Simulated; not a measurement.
# Surface bands of YCu(100)

A slab of YCu (space group Pm3̄m) with (100) faces that both end in Cu, which leaves the slab with another make-up than the crystal, 7 atomic planes thick (a = 3.458 Å in the plane). Dots are coloured by the share of each state in the outer layers of the two faces and the vacuum beyond; lines join the levels by number. Calculated with the PBEsol functional (a plane-wave cutoff of 420 eV and 12 × 12 × 1 k-points). Zero is the Fermi level.

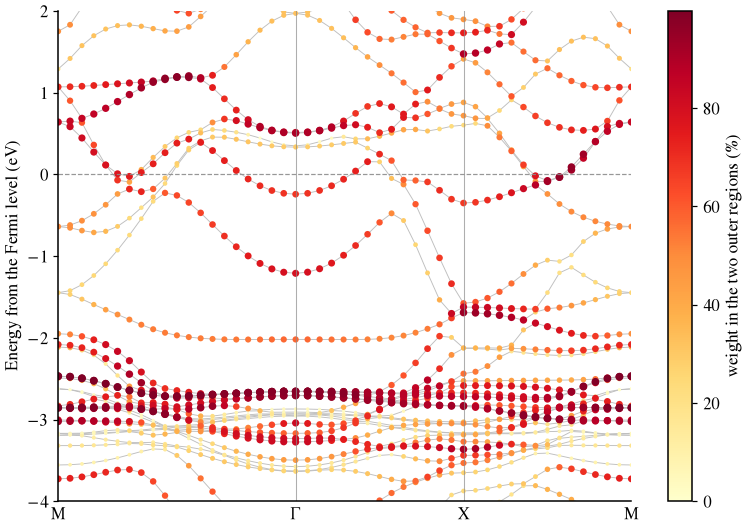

Some levels have almost nothing in the middle of the slab. At the labelled points these stand out:

| point | energy (eV) | weight in the two outer regions (%) | weight in the middle region (%) |
| --- | --- | --- | --- |
| M | −2.47 | 100 | 0 |
| M | −2.86 | 99 | 1 |
| Γ | −2.66 | 98 | 2 |

A surface state looks like this in a slab calculation. With only 7 planes, though, a film level with a node in the middle can look much the same. For comparison, half of all levels shown have more than 55 % of their weight in the outer regions and more than 41 % in the middle one. In a film of 7 planes other surface states can reach the middle too and so miss this list.

Bulk bands come out as bundles of lines, one for each standing wave across the film, where a thick crystal would show a filled area. Whether YCu takes this crystal structure at room conditions isn't tested here. Spin–orbit coupling is left out.

Measured cost: 42 s on 2 threads of Arm Neoverse V1, shared host (SCF, states at listed k-points, fields at the nuclei and DOS, PBEsol, Y3Cu4, 7 atoms, k-mesh 12×12×1, cutoff 420 eV).
